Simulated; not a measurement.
Al3CrN4: geometry relaxation (part 1 of 3)

- system: Al3CrN4 (8 atoms in the cell)
- method: DFT PBEsol, scalar-relativistic, plane waves, PAW, spin-polarised

The structure was made by swapping elements on the sites of another compound; it need not be a known phase. It belongs to a series of runs on one base structure; here: Ga -> Cr on all its sites, cell and atoms relaxed. Figures and captions count atoms from 1; the log counts them from 0 in places.

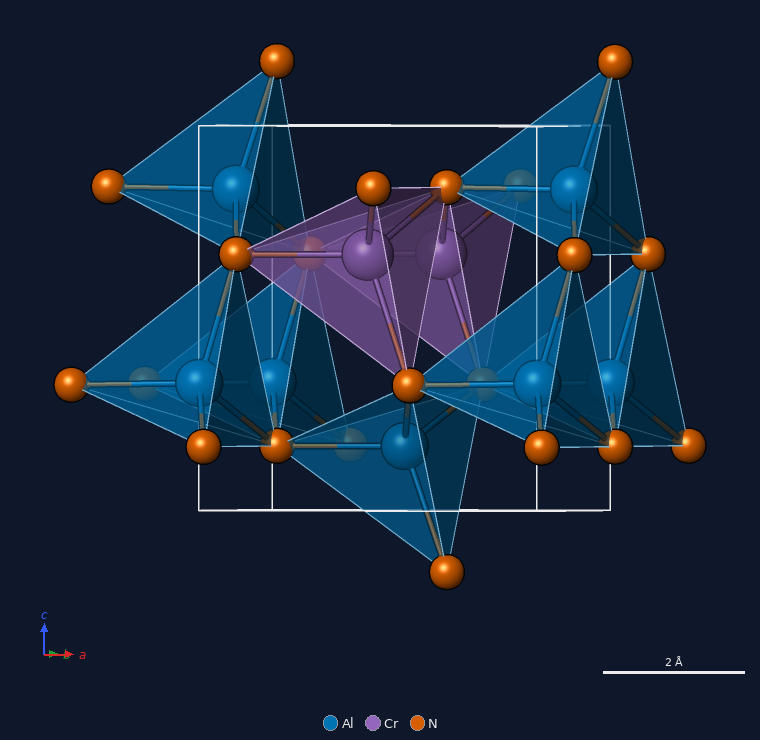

Fig. 1: The starting structure (polyhedral view of the cell of the calculation, seen at an oblique angle; polyhedra are completed across the faces of the cell). An atom can appear more than once, as a periodic image.

## Input file
```yaml
crystal:
  lattice:
    - [5.1140693211, 0.0, 0.0001166042]
    - [0.0, 3.1739282231, 0.0]
    - [-0.0032815963, 0.0, 5.4939014613]
  atoms:
    - { symbol: Al, position: [0.5002300429, 0.5, 0.1673295651] }
    - { symbol: Al, position: [0.0009207023, 0.5, 0.834805594] }
    - { symbol: Al, position: [0.0010880656, 0.0, 0.3316926345] }
    - { symbol: Cr, position: [0.499421714, 0.0, 0.6662009014], spin: 2.45 }
    - { symbol: "N", position: [0.1111724728, 0.0, 0.6663292515] }
    - { symbol: "N", position: [0.1224543247, 0.5, 0.1671578647] }
    - { symbol: "N", position: [0.6251234802, 0.5, 0.8401923542] }
    - { symbol: "N", position: [0.6231881976, 0.0, 0.3262928346] }
basis:
  ecutwfc: 420
kpoints:
  mp_grid: { grid: [4, 6, 4] }
hamiltonian:
  xc: pbesol
scf:
  occupations: { method: gaussian, width: 0.1 }
output:
  forces: true
  stress: true
  eigenvalues: true
  populations: true
magnetization:
  spin_polarized: true
relax:
  adjacent_minimum: "off"
  f_tol: 0.05
  max_steps: 60
  cell: { stress_tol: 0.5 }
```

Hardware: 2 threads of Arm Neoverse V1, 24 GiB of memory available, shared host.

Launch command:
```bash
dft run input.yaml --threads 2 --pin off --max-ram 5120MiB --backend cpu --events-out ev --progress --plain --runs-dir out
```

## Output
```
Engine: dft, aarch64-unknown-linux-gnu
Pseudopotentials: kind: paw
Pseudopotential: Al, paw, valence charge 3, recommended cutoff 420 eV (normal), Al.paw
Pseudopotential: Cr, paw, valence charge 14, recommended cutoff 420 eV (normal), Cr.paw
Pseudopotential: N, paw, valence charge 5, recommended cutoff 420 eV (normal), N.paw
Functional definition: PBEsol
  exchange = pbesol_x
  correlation = pbesol_c
Crystal: 8 atoms, lattice volume = 89.175 Å³
Basis set: ecut = 420 eV, 1733 PW (Γ), exchange–correlation on 72×48×80 points (8 copies of the dense FFT grid, shifted against one another)
Bands: 31, of which v1, the nominal top of the filled ones, is band 22 counted from 1 (21 counted from 0)
Symmetry: 2 space group operations
Space group: Pm (ITA 6), of the structure as read, at distance tolerance 4.5e-5 Å
Magnetic group: BNS 6.18 (UNI 25), of the structure as read, at distance tolerance 4.5e-5 Å
k-points: 40 of 96 (time reversal used)
Non-local potential: Al, projectors of the file, l = 0: 2, l = 1: 2, l = 2: 1
Non-local potential: Cr, projectors of the file, l = 0: 3, l = 1: 2, l = 2: 3, l = 3: 1
Non-local potential: N, projectors of the file, l = 0: 2, l = 1: 2, l = 2: 1
PAW form: soft (Blöchl's): semilocal exchange-correlation on the pseudo side does not see the compensation charge
PAW frozen core: Al, regenerated for the run's functional, and the local potential with it (the file was generated under x = pbe(κ = 0.804, μ = 0.2195149727645171), c = pbe(β = 0.06672455060314922))
PAW frozen core: Cr, regenerated for the run's functional, and the local potential with it (the file was generated under x = pbe(κ = 0.804, μ = 0.2195149727645171), c = pbe(β = 0.06672455060314922))
PAW frozen core: N, regenerated for the run's functional, and the local potential with it (the file was generated under x = pbe(κ = 0.804, μ = 0.2195149727645171), c = pbe(β = 0.06672455060314922))
PAW one-centre angular grid: Al, 110 points (default); XC on 64 Gauss nodes
PAW one-centre angular grid: Cr, 590 points (default); XC on 64 Gauss nodes
PAW one-centre angular grid: N, 110 points (default); XC on 64 Gauss nodes
Initial density: superposition of atomic densities (chi_scale 0.1, normalization cell, long waves kept (reshape's long-wave potential 0.14 eV rms))
Starting moments: Σ|m| = 2.45 μB on 1 of 8 sites
Initial wavefunctions: pseudopotential atomic-orbital guess
Functional: x = pbesol(κ = 0.804, μ = 0.12345679012345678), c = pbesol(β = 0.046)
SCF iter   1: F=—  HF=-6448.821033 eV  |F-HF|=—  |Δ(HF+E_count)|=         —  Δρ=5.67e-2 (↑5.57e-2 ↓5.67e-2)  dr2=1.25e1  dr2_m=3.40e-1  M=2.857 μB ∫|m|=2.901 μB  β_m=0.30  ethr=3.10e-3  ⟨swp⟩=6.3  Hψ=11100  notcnv=0  defer=29
Mixer restart at iter 1: flushing history
preconditioner: auto → Kerker (q_TF=auto, 2.416 Å⁻¹)  [metal: Δε(μ)=0.002 eV  Ē_g=11.342 eV  σ=0.100 eV  W_gap=0.01  n_scr=20 (ndim 8)  ℏωp=23.3 eV  f_vac=0.000  D(μ)=3.69/eV (n_scr^D=38)]
spin=Collinear: Kerker preconditioning applied to the charge; magnetization (m = ρ↑ − ρ↓) channel mixes plain (no charge-response kernel on spin).
SCF iter   2: F=—  HF=-6446.479396 eV  |F-HF|=—  |Δ(HF+E_count)|=    2.34e0  Δρ=3.54e-2 (↑3.54e-2 ↓3.37e-2)  dr2=4.28e0  dr2_m=2.29e-1  M=2.911 μB ∫|m|=2.977 μB  β_m=0.49  ethr=3.10e-3  ⟨swp⟩=2.0  Hψ=4937  notcnv=0  defer=259
SCF iter   3: F=—  HF=-6445.306104 eV  |F-HF|=—  |Δ(HF+E_count)|=    1.17e0  Δρ=1.35e-2 (↑1.30e-2 ↓1.35e-2)  dr2=4.29e-1  dr2_m=3.22e-2  M=2.999 μB ∫|m|=3.123 μB  β_m=0.67  ethr=3.10e-3  ⟨swp⟩=2.0  Hψ=4606  notcnv=0  defer=260
SCF iter   4: F=—  HF=-6445.235324 eV  |F-HF|=—  |Δ(HF+E_count)|=   7.08e-2  Δρ=5.31e-3 (↑5.31e-3 ↓2.77e-3)  dr2=6.73e-2  dr2_m=4.62e-3  M=3.000 μB ∫|m|=3.195 μB  β_m=0.64  ethr=9.98e-4  ⟨swp⟩=2.5  Hψ=3940  notcnv=0  defer=258
SCF iter   5: F=—  HF=-6445.224397 eV  |F-HF|=—  |Δ(HF+E_count)|=         —  Δρ=1.56e-3 (↑1.56e-3 ↓1.54e-3)  dr2=9.79e-3  dr2_m=5.59e-4  M=3.000 μB ∫|m|=3.220 μB  β_m=0.64  ethr=1.57e-4  ⟨swp⟩=3.0  Hψ=4581  notcnv=0  defer=258
Mixer restart at iter 5: flushing history
SCF iter   6: F=—  HF=-6445.225546 eV  |F-HF|=—  |Δ(HF+E_count)|=   1.15e-3  Δρ=8.35e-4 (↑8.23e-4 ↓8.35e-4)  dr2=4.15e-3  dr2_m=1.72e-4  M=3.000 μB ∫|m|=3.226 μB  β_m=0.82  ethr=2.28e-5  ⟨swp⟩=1.3  Hψ=3068  notcnv=0  defer=258
SCF iter   7: F=—  HF=-6445.225657 eV  |F-HF|=—  |Δ(HF+E_count)|=   1.10e-4  Δρ=7.36e-4 (↑7.36e-4 ↓4.75e-4)  dr2=1.72e-3  dr2_m=2.59e-5  M=3.000 μB ∫|m|=3.231 μB  β_m=0.72  ethr=9.66e-6  ⟨swp⟩=2.0  Hψ=3619  notcnv=0  defer=258
SCF iter   8: F=—  HF=-6445.225317 eV  |F-HF|=—  |Δ(HF+E_count)|=   3.40e-4  Δρ=2.86e-4 (↑2.86e-4 ↓1.93e-4)  dr2=1.90e-4  dr2_m=1.12e-5  M=3.000 μB ∫|m|=3.235 μB  β_m=0.86  ethr=4.00e-6  ⟨swp⟩=2.0  Hψ=4079  notcnv=0  defer=258
SCF iter   9: F=—  HF=-6445.225304 eV  |F-HF|=—  |Δ(HF+E_count)|=   1.27e-5  Δρ=9.70e-5 (↑8.44e-5 ↓9.70e-5)  dr2=4.45e-5  dr2_m=4.32e-7  M=3.000 μB ∫|m|=3.234 μB  β_m=0.93  ethr=4.42e-7  ⟨swp⟩=2.5  Hψ=4095  notcnv=0  defer=258
SCF iter  10: F=—  HF=-6445.225348 eV  |F-HF|=—  |Δ(HF+E_count)|=   4.42e-5  Δρ=4.84e-5 (↑4.73e-5 ↓4.84e-5)  dr2=1.30e-5  dr2_m=1.05e-7  M=3.000 μB ∫|m|=3.234 μB  β_m=0.87  ethr=1.03e-7  ⟨swp⟩=2.0  Hψ=3619  notcnv=0  defer=258
SCF iter  11: F=—  HF=-6445.225345 eV  |F-HF|=—  |Δ(HF+E_count)|=   2.97e-6  Δρ=3.77e-5 (↑3.77e-5 ↓1.78e-5)  dr2=2.55e-6  dr2_m=9.70e-8  M=3.000 μB ∫|m|=3.234 μB  β_m=0.93  ethr=3.01e-8  ⟨swp⟩=2.4  Hψ=3780  notcnv=0  defer=258
SCF iter  12: F=—  HF=-6445.225346 eV  |F-HF|=—  |Δ(HF+E_count)|=   4.41e-7  Δρ=1.14e-5 (↑1.14e-5 ↓8.86e-6)  dr2=4.47e-7  dr2_m=2.41e-9  M=3.000 μB ∫|m|=3.234 μB  β_m=0.93  ethr=5.93e-9  ⟨swp⟩=2.6  Hψ=4036  notcnv=0  defer=258
SCF iter  13: F=—  HF=-6445.225346 eV  |F-HF|=—  |Δ(HF+E_count)|=   3.53e-8  Δρ=3.46e-6 (↑3.46e-6 ↓3.44e-6)  dr2=6.06e-8  dr2_m=1.68e-10  M=3.000 μB ∫|m|=3.234 μB  β_m=0.88  ethr=1.04e-9  ⟨swp⟩=2.1  Hψ=3544  notcnv=0  defer=258
SCF iter  14: F=-6445.225346 eV  HF=-6445.225346 eV  |F-HF|=1.27e-8  |Δ(HF+E_count)|=   7.69e-9  Δρ=2.74e-6 (↑2.74e-6 ↓1.34e-6)  dr2=1.66e-8  dr2_m=5.13e-10  M=3.000 μB ∫|m|=3.234 μB  ethr=1.41e-10  ⟨swp⟩=9.2  Hψ=10447  notcnv=0
SCF 1 converged in 14 iterations: F = -6445.225346 eV  dr2 = 1.66e-8
  greatest PAW one-centre occupation: 1.000 electrons in one spin orbital (limit 2), on the Cr atom at site 3 (counted from 0), in its partial waves of l = 0
relax step   1: F+E_penalty+E_count = -6445.22534582 eV  Δ(F+E_penalty+E_count) = +0.000e0 eV  max|allowed force component| = 5.213e-1 eV/Å  Δτ_max = 0.0000 Å  P = -8.207 GPa  Ω = 89.175 Å³  (14 SCF iters, dr2 threshold 1.00e-7 eV, accepted)
Crystal: 8 atoms, lattice volume = 86.974 Å³
Basis set: ecut = 420 eV, 1701 PW (Γ), exchange–correlation on 72×48×80 points (8 copies of the dense FFT grid, shifted against one another)
Initial density: handed on by an earlier stage of this run
Starting moments: Σ|m| = 2.45 μB on 1 of 8 sites; this step starts from the density that it was given
Initial wavefunctions: those handed on with the density
iter 1 solved again at ethr=9.36e-5 eV; its pass at ethr=3.10e-3 eV (dr2=4.02e-2 eV) is discarded
SCF iter   1: F=—  HF=-6445.346073 eV  |F-HF|=—  |Δ(HF+E_count)|=         —  Δρ=4.66e-3 (↑4.66e-3 ↓2.98e-3)  dr2=4.07e-2  dr2_m=3.22e-3  M=3.000 μB ∫|m|=3.211 μB  β_m=0.30  ethr=9.36e-5  ⟨swp⟩=1.3  Hψ=12810  notcnv=0
preconditioner: auto → Kerker (q_TF=auto, 2.426 Å⁻¹)  [metal: Δε(μ)=0.011 eV  Ē_g=10.996 eV  σ=0.100 eV  W_gap=0.06  n_scr=20 (ndim 8)  ℏωp=23.6 eV  f_vac=0.000  D(μ)=2.02/eV (n_scr^D=10)]
spin=Collinear: Kerker preconditioning applied to the charge; magnetization (m = ρ↑ − ρ↓) channel mixes plain (no charge-response kernel on spin).
SCF iter   2: F=—  HF=-6445.337741 eV  |F-HF|=—  |Δ(HF+E_count)|=   8.33e-3  Δρ=2.72e-3 (↑2.72e-3 ↓1.69e-3)  dr2=1.22e-2  dr2_m=1.46e-3  M=3.000 μB ∫|m|=3.212 μB  β_m=0.47  ethr=9.36e-5  ⟨swp⟩=1.2  Hψ=2676  notcnv=0
SCF iter   3: F=—  HF=-6445.335819 eV  |F-HF|=—  |Δ(HF+E_count)|=   1.92e-3  Δρ=7.97e-4 (↑7.97e-4 ↓6.45e-4)  dr2=8.53e-4  dr2_m=1.35e-4  M=3.000 μB ∫|m|=3.214 μB  β_m=0.72  ethr=2.84e-5  ⟨swp⟩=2.1  Hψ=3513  notcnv=0
SCF iter   4: F=—  HF=-6445.337996 eV  |F-HF|=—  |Δ(HF+E_count)|=   2.18e-3  Δρ=3.90e-4 (↑3.90e-4 ↓3.33e-4)  dr2=6.93e-4  dr2_m=1.72e-6  M=3.000 μB ∫|m|=3.215 μB  β_m=0.86  ethr=1.98e-6  ⟨swp⟩=2.3  Hψ=4135  notcnv=0
SCF iter   5: F=—  HF=-6445.338593 eV  |F-HF|=—  |Δ(HF+E_count)|=   5.96e-4  Δρ=2.32e-4 (↑1.80e-4 ↓2.32e-4)  dr2=2.46e-4  dr2_m=8.88e-6  M=3.000 μB ∫|m|=3.214 μB  β_m=0.93  ethr=1.61e-6  ⟨swp⟩=2.0  Hψ=4092  notcnv=0
SCF iter   6: F=—  HF=-6445.338567 eV  |F-HF|=—  |Δ(HF+E_count)|=   2.55e-5  Δρ=1.06e-4 (↑1.06e-4 ↓7.38e-5)  dr2=3.88e-5  dr2_m=9.94e-7  M=3.000 μB ∫|m|=3.214 μB  β_m=0.96  ethr=5.72e-7  ⟨swp⟩=2.2  Hψ=3823  notcnv=0
SCF iter   7: F=—  HF=-6445.338580 eV  |F-HF|=—  |Δ(HF+E_count)|=   1.26e-5  Δρ=5.28e-5 (↑5.28e-5 ↓5.04e-5)  dr2=1.32e-5  dr2_m=1.84e-8  M=3.000 μB ∫|m|=3.214 μB  β_m=0.91  ethr=9.03e-8  ⟨swp⟩=2.3  Hψ=3958  notcnv=0
SCF iter   8: F=—  HF=-6445.338584 eV  |F-HF|=—  |Δ(HF+E_count)|=   3.96e-6  Δρ=1.87e-5 (↑1.87e-5 ↓1.86e-5)  dr2=2.00e-6  dr2_m=1.34e-8  M=3.000 μB ∫|m|=3.214 μB  β_m=0.95  ethr=3.08e-8  ⟨swp⟩=2.2  Hψ=3789  notcnv=0
SCF iter   9: F=—  HF=-6445.338584 eV  |F-HF|=—  |Δ(HF+E_count)|=   1.89e-7  Δρ=6.45e-6 (↑6.11e-6 ↓6.45e-6)  dr2=3.04e-7  dr2_m=1.08e-9  M=3.000 μB ∫|m|=3.214 μB  β_m=0.98  ethr=4.66e-9  ⟨swp⟩=2.7  Hψ=3739  notcnv=0
SCF iter  10: F=-6445.338583 eV  HF=-6445.338584 eV  |F-HF|=7.29e-8  |Δ(HF+E_count)|=   3.40e-8  Δρ=4.10e-6 (↑4.10e-6 ↓3.87e-6)  dr2=8.40e-8  dr2_m=1.66e-10  M=3.000 μB ∫|m|=3.214 μB  ethr=7.08e-10  ⟨swp⟩=2.9  Hψ=7514  notcnv=0
SCF 2 converged in 10 iterations: F = -6445.338583 eV  dr2 = 8.40e-8
relax step   2: F+E_penalty+E_count = -6445.33858344 eV  Δ(F+E_penalty+E_count) = -1.132e-1 eV  max|allowed force component| = 3.869e-1 eV/Å  Δτ_max = 0.0271 Å  P = -3.787 GPa  Ω = 86.974 Å³  energy of the carried Pulay correction = +6.884e-3 eV  (10 SCF iters, dr2 threshold 8.00e-7 eV, accepted)
Crystal: 8 atoms, lattice volume = 85.001 Å³
Basis set: ecut = 420 eV, 1677 PW (Γ), exchange–correlation on 72×48×80 points (8 copies of the dense FFT grid, shifted against one another)
iter 1 solved again at ethr=8.60e-5 eV; its pass at ethr=3.10e-3 eV (dr2=3.70e-2 eV) is discarded
```

Run time: the PBEsol cell relaxation behind this (8 atoms in its input) took 92 s of wall time on 2 threads of Arm Neoverse V1. The machine was shared, and the program was a development build.
